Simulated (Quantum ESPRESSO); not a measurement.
# CoTe: spin-resolved density of states, part 2 of 2

Where do the states of the two spins of CoTe lie?

Quantum ESPRESSO 7.5; LDA with U = 3.5 eV on Co d (ortho-atomic projectors); plane waves with GBRV 1.5 LDA potentials, no spin-orbit coupling.

So far, absolute magnetization (μB): step 2 (ground-state run) 6.29.

The database entry behind the starting cell differs from later determinations by our own check (0.1 to 0.3 % short, probably kX units), so it need not match the best structure at ambient conditions.

## (3) Projected density of states

Level of this step: LDA with U = 3.5 eV on Co d (ortho-atomic projectors); plane waves with GBRV 1.5 LDA potentials, no spin-orbit coupling, projections on orthogonalised atomic orbitals (Quantum ESPRESSO).

File projwfc.in:

```
&PROJWFC
  prefix = 'pwscf'
  outdir = './tmp'
  filpdos = 'pdos'
  ngauss = 0
  degauss = 0.01
  DeltaE = 0.05
  Emin = 3.5
  Emax = 17.5
/
```

Run with:

```
$ OMP_NUM_THREADS=1 mpirun -n 4 projwfc.x -nk 4 -in projwfc.in > projwfc.out
```

What it wrote:

```text
[banner, memory and clock lines left out]
Program PROJWFC v.7.5 starts

     [... lines left out ...]
     IMPORTANT: XC functional enforced from input :
     Exchange-correlation= PZ
                           (   1   1   0   0   0   0   0)
     Any further DFT definition will be discarded
     Please, verify this is what you really want

     G-vector sticks info

     Check: negative core charge=   -0.000012

     Gaussian broadening (read from input): ngauss,degauss=   0    0.010000

     Calling projwave ....

  Problem Sizes
  natomwfc =           68
  nbnd     =           63
  nkstot   =           64
  npwx     =         4066
  nkb      =          124

     Atomic states used for projection
     (read from pseudopotential files):

     state #   1: atom   1 (Co1), wfc  1 (l=0 m= 1)
     state #   2: atom   1 (Co1), wfc  2 (l=1 m= 1)
     state #   3: atom   1 (Co1), wfc  2 (l=1 m= 2)
     state #   4: atom   1 (Co1), wfc  2 (l=1 m= 3)
     state #   5: atom   1 (Co1), wfc  3 (l=2 m= 1)
     state #   6: atom   1 (Co1), wfc  3 (l=2 m= 2)
     state #   7: atom   1 (Co1), wfc  3 (l=2 m= 3)
     state #   8: atom   1 (Co1), wfc  3 (l=2 m= 4)
     state #   9: atom   1 (Co1), wfc  3 (l=2 m= 5)
     state #  10: atom   1 (Co1), wfc  4 (l=0 m= 1)
     state #  11: atom   1 (Co1), wfc  5 (l=1 m= 1)
     state #  12: atom   1 (Co1), wfc  5 (l=1 m= 2)
     state #  13: atom   1 (Co1), wfc  5 (l=1 m= 3)
     state #  14: atom   2 (Co2), wfc  1 (l=0 m= 1)
     state #  15: atom   2 (Co2), wfc  2 (l=1 m= 1)
     state #  16: atom   2 (Co2), wfc  2 (l=1 m= 2)
     state #  17: atom   2 (Co2), wfc  2 (l=1 m= 3)
     state #  18: atom   2 (Co2), wfc  3 (l=2 m= 1)
     state #  19: atom   2 (Co2), wfc  3 (l=2 m= 2)
     state #  20: atom   2 (Co2), wfc  3 (l=2 m= 3)
     state #  21: atom   2 (Co2), wfc  3 (l=2 m= 4)
     state #  22: atom   2 (Co2), wfc  3 (l=2 m= 5)
     state #  23: atom   2 (Co2), wfc  4 (l=0 m= 1)
     state #  24: atom   2 (Co2), wfc  5 (l=1 m= 1)
[...]
state #  37: atom   3 (Co2), wfc  5 (l=1 m= 1)
     state #  38: atom   3 (Co2), wfc  5 (l=1 m= 2)
     state #  39: atom   3 (Co2), wfc  5 (l=1 m= 3)
     state #  40: atom   4 (Co1), wfc  1 (l=0 m= 1)
     state #  41: atom   4 (Co1), wfc  2 (l=1 m= 1)
     state #  42: atom   4 (Co1), wfc  2 (l=1 m= 2)
     state #  43: atom   4 (Co1), wfc  2 (l=1 m= 3)
     state #  44: atom   4 (Co1), wfc  3 (l=2 m= 1)
     state #  45: atom   4 (Co1), wfc  3 (l=2 m= 2)
     state #  46: atom   4 (Co1), wfc  3 (l=2 m= 3)
     state #  47: atom   4 (Co1), wfc  3 (l=2 m= 4)
     state #  48: atom   4 (Co1), wfc  3 (l=2 m= 5)
     state #  49: atom   4 (Co1), wfc  4 (l=0 m= 1)
     state #  50: atom   4 (Co1), wfc  5 (l=1 m= 1)
     state #  51: atom   4 (Co1), wfc  5 (l=1 m= 2)
     state #  52: atom   4 (Co1), wfc  5 (l=1 m= 3)
     state #  53: atom   5 (Te ), wfc  1 (l=0 m= 1)
     state #  54: atom   5 (Te ), wfc  2 (l=1 m= 1)
     state #  55: atom   5 (Te ), wfc  2 (l=1 m= 2)
     state #  56: atom   5 (Te ), wfc  2 (l=1 m= 3)
     state #  57: atom   6 (Te ), wfc  1 (l=0 m= 1)
     state #  58: atom   6 (Te ), wfc  2 (l=1 m= 1)
     state #  59: atom   6 (Te ), wfc  2 (l=1 m= 2)
     state #  60: atom   6 (Te ), wfc  2 (l=1 m= 3)
     state #  61: atom   7 (Te ), wfc  1 (l=0 m= 1)
     state #  62: atom   7 (Te ), wfc  2 (l=1 m= 1)
     state #  63: atom   7 (Te ), wfc  2 (l=1 m= 2)
     state #  64: atom   7 (Te ), wfc  2 (l=1 m= 3)
     state #  65: atom   8 (Te ), wfc  1 (l=0 m= 1)
     state #  66: atom   8 (Te ), wfc  2 (l=1 m= 1)
     state #  67: atom   8 (Te ), wfc  2 (l=1 m= 2)
     state #  68: atom   8 (Te ), wfc  2 (l=1 m= 3)

 [... projections of the bands left out ...]

Lowdin Charges:

     Atom #   1: total charge =  17.9159, s =  2.5179, p =  7.4582, d =  7.9399,
                 spin up      =   9.6582, s =  1.2670,
                 spin up      =   9.6582, p =  3.7282, pz=  1.2399, px=  1.2531, py=  1.2351,
                 spin up      =   9.6582, d =  4.6630, dz2=  0.9411, dxz=  0.9269, dyz=  0.9411, dx2-y2=  0.9205, dxy=  0.9334,
                 spin down    =   8.2577, s =  1.2509,
                 spin down    =   8.2577, p =  3.7300, pz=  1.2305, px=  1.2462, py=  1.2534,
                 spin down    =   8.2577, d =  3.2769, dz2=  0.8669, dxz=  0.5094, dyz=  0.4922, dx2-y2=  0.7081, dxy=  0.7003,
                 polarization =   1.4005, s =  0.0162, p = -0.0019, d =  1.3861,
     Atom #   2: total charge =  17.9159, s =  2.5179, p =  7.4582, d =  7.9399,
                 spin up      =   8.2577, s =  1.2508,
                 spin up      =   8.2577, p =  3.7300, pz=  1.2305, px=  1.2462, py=  1.2534,
                 spin up      =   8.2577, d =  3.2769, dz2=  0.8669, dxz=  0.5094, dyz=  0.4922, dx2-y2=  0.7081, dxy=  0.7003,
                 spin down    =   9.6582, s =  1.2670,
                 spin down    =   9.6582, p =  3.7281, pz=  1.2399, px=  1.2531, py=  1.2351,
                 spin down    =   9.6582, d =  4.6630, dz2=  0.9411, dxz=  0.9269, dyz=  0.9411, dx2-y2=  0.9205, dxy=  0.9334,
                 polarization =  -1.4005, s = -0.0162, p =  0.0019, d = -1.3861,
     Atom #   3: total charge =  17.9159, s =  2.5179, p =  7.4582, d =  7.9399,
                 spin up      =   8.2577, s =  1.2508,
                 spin up      =   8.2577, p =  3.7300, pz=  1.2305, px=  1.2462, py=  1.2534,
                 spin up      =   8.2577, d =  3.2769, dz2=  0.8669, dxz=  0.5094, dyz=  0.4922, dx2-y2=  0.7081, dxy=  0.7003,
                 spin down    =   9.6582, s =  1.2670,
                 spin down    =   9.6582, p =  3.7281, pz=  1.2399, px=  1.2531, py=  1.2351,
                 spin down    =   9.6582, d =  4.6630, dz2=  0.9411, dxz=  0.9269, dyz=  0.9411, dx2-y2=  0.9205, dxy=  0.9334,
                 polarization =  -1.4005, s = -0.0162, p =  0.0019, d = -1.3861,
     Atom #   4: total charge =  17.9159, s =  2.5179, p =  7.4582, d =  7.9399,
                 spin up      =   9.6582, s =  1.2670,
                 spin up      =   9.6582, p =  3.7282, pz=  1.2399, px=  1.2531, py=  1.2351,
                 spin up      =   9.6582, d =  4.6630, dz2=  0.9411, dxz=  0.9269, dyz=  0.9411, dx2-y2=  0.9205, dxy=  0.9334,
                 spin down    =   8.2577, s =  1.2509,
                 spin down    =   8.2577, p =  3.7300, pz=  1.2305, px=  1.2462, py=  1.2534,
                 spin down    =   8.2577, d =  3.2769, dz2=  0.8669, dxz=  0.5094, dyz=  0.4922, dx2-y2=  0.7081, dxy=  0.7003,
                 polarization =   1.4005, s =  0.0162, p = -0.0019, d =  1.3861,
     Atom #   5: total charge =   4.9530, s =  1.4611, p =  3.4920, d =  0.0000,
                 spin up      =   2.4765, s =  0.7305,
                 spin up      =   2.4765, p =  1.7460, pz=  0.5714, px=  0.5960, py=  0.5785,
                 spin up      =   2.4765, d =  0.0000, dz2=  0.0000, dxz=  0.0000, dyz=  0.0000, dx2-y2=  0.0000, dxy=  0.0000,
                 spin down    =   2.4765, s =  0.7305,
                 spin down    =   2.4765, p =  1.7460, pz=  0.5714, px=  0.5960, py=  0.5785,
                 spin down    =   2.4765, d =  0.0000, dz2=  0.0000, dxz=  0.0000, dyz=  0.0000, dx2-y2=  0.0000, dxy=  0.0000,
                 polarization =   0.0000, s =  0.0000, p = -0.0000, d =  0.0000,
     Atom #   6: total charge =   4.9530, s =  1.4611, p =  3.4920, d =  0.0000,
                 spin up      =   2.4765, s =  0.7305,
                 spin up      =   2.4765, p =  1.7460, pz=  0.5714, px=  0.5960, py=  0.5785,
                 spin up      =   2.4765, d =  0.0000, dz2=  0.0000, dxz=  0.0000, dyz=  0.0000, dx2-y2=  0.0000, dxy=  0.0000,
                 spin down    =   2.4765, s =  0.7305,
                 spin down    =   2.4765, p =  1.7460, pz=  0.5714, px=  0.5960, py=  0.5785,
                 spin down    =   2.4765, d =  0.0000, dz2=  0.0000, dxz=  0.0000, dyz=  0.0000, dx2-y2=  0.0000, dxy=  0.0000,
                 polarization =   0.0000, s =  0.0000, p = -0.0000, d =  0.0000,
     Atom #   7: total charge =   4.9530, s =  1.4611, p =  3.4920, d =  0.0000,
                 spin up      =   2.4765, s =  0.7305,
                 spin up      =   2.4765, p =  1.7460, pz=  0.5714, px=  0.5960, py=  0.5785,
                 spin up      =   2.4765, d =  0.0000, dz2=  0.0000, dxz=  0.0000, dyz=  0.0000, dx2-y2=  0.0000, dxy=  0.0000,
                 spin down    =   2.4765, s =  0.7305,
                 spin down    =   2.4765, p =  1.7460, pz=  0.5714, px=  0.5960, py=  0.5785,
                 spin down    =   2.4765, d =  0.0000, dz2=  0.0000, dxz=  0.0000, dyz=  0.0000, dx2-y2=  0.0000, dxy=  0.0000,
                 polarization =   0.0000, s =  0.0000, p = -0.0000, d =  0.0000,
     Atom #   8: total charge =   4.9530, s =  1.4611, p =  3.4920, d =  0.0000,
                 spin up      =   2.4765, s =  0.7305,
                 spin up      =   2.4765, p =  1.7460, pz=  0.5714, px=  0.5960, py=  0.5785,
                 spin up      =   2.4765, d =  0.0000, dz2=  0.0000, dxz=  0.0000, dyz=  0.0000, dx2-y2=  0.0000, dxy=  0.0000,
                 spin down    =   2.4765, s =  0.7305,
                 spin down    =   2.4765, p =  1.7460, pz=  0.5714, px=  0.5960, py=  0.5785,
                 spin down    =   2.4765, d =  0.0000, dz2=  0.0000, dxz=  0.0000, dyz=  0.0000, dx2-y2=  0.0000, dxy=  0.0000,
                 polarization =   0.0000, s =  0.0000, p = -0.0000, d =  0.0000,
     Spilling Parameter:   0.0057
```

Run time: 3.5 s. Hardware: 4 MPI ranks of Arm Neoverse V1, shared host; peak memory 0.33 GiB.

The density of states has structure finer than the step of the table below, so its rows give means over 1 eV, whole bins alone (the curve runs from -9.00 to 5.05 eV). Peaks (eV: height): up = down -4.4: 5.04, -3.6: 6.93, -1.8: 8.04, 1.7: 4.02; Co1 d up -4.4: 1.19, -3.3: 2.12, -2.8: 2.1, -1.9: 0.994; Co1 d down -3.1: 0.442, -1.8: 2.39, 1.7: 1.32, 2.7: 0.644; Co2 d up -3.1: 0.442, -1.8: 2.39, 1.7: 1.32, 2.7: 0.644; Co2 d down -4.4: 1.19, -3.3: 2.12, -2.8: 2.1, -1.9: 0.994.

Gaussian broadening of 0.136 eV on the SCF mesh. Table of density of states by energy, zero at the Fermi level; means over each step; values in states/eV/cell:

| energy (eV) | up = down | Co1 d up | Co1 d down | Co2 d up | Co2 d down | Te5 p up = Te5 p down |
| --- | --- | --- | --- | --- | --- | --- |
| -8 | 0 | 0 | 0 | 0 | 0 | 0 |
| -7 | 1.13 | 0.0335 | 0.0164 | 0.0164 | 0.0335 | 0.168 |
| -6 | 1.94 | 0.113 | 0.0401 | 0.0401 | 0.113 | 0.279 |
| -5 | 2.69 | 0.432 | 0.0712 | 0.0712 | 0.432 | 0.295 |
| -4 | 4.82 | 1.18 | 0.182 | 0.182 | 1.18 | 0.359 |
| -3 | 5.08 | 1.65 | 0.321 | 0.321 | 1.65 | 0.182 |
| -2 | 5.72 | 0.790 | 1.47 | 1.47 | 0.790 | 0.178 |
| -1 | 3.86 | 0.352 | 1.02 | 1.02 | 0.352 | 0.185 |
| 0 | 1.57 | 0.149 | 0.252 | 0.252 | 0.149 | 0.140 |
| 1 | 1.61 | 0.101 | 0.337 | 0.337 | 0.101 | 0.133 |
| 2 | 2.46 | 0.0345 | 0.752 | 0.752 | 0.0345 | 0.120 |
| 3 | 1.49 | 0.0230 | 0.278 | 0.278 | 0.0230 | 0.109 |
| 4 | 1.55 | 0.0179 | 0.0456 | 0.0456 | 0.0179 | 0.0648 |

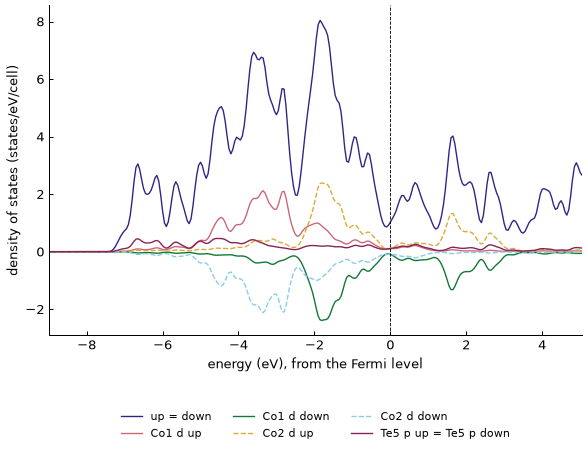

Density of states against energy. Down spins are drawn negative.

## (4) What came out

```
state                      : antiferromagnetic
largest moment in a sphere : 1.38 μB
```

The most distinct maxima of the density of states (up = down) lie at -4.45, -3.60, -1.85, 1.65 and 4.90 eV, the highest at -1.85 eV. These are Kohn–Sham states without spin–orbit coupling, on the mesh of the self-consistent run. The moments are opposed on like sites, so the totals of the two spins are equal and the projections on single atoms show the splitting.

[Logs and program files are shortened in this print: banners, set-up blocks, solver, clock and traceback lines can be left out without a mark of their own.]

[Logs are printed without paths, hosts, clocks, repeated set-up lines and the standing remarks that a program may print on its own settings, such as how far it seeks lower states.]

[Hosts, paths, dates, database ids (printed as entryN), source tags and the programs' standing remarks are cut or masked in the printed files.]

[Where a cell is said to come from a database of computed structures, the database is the Materials Project.]
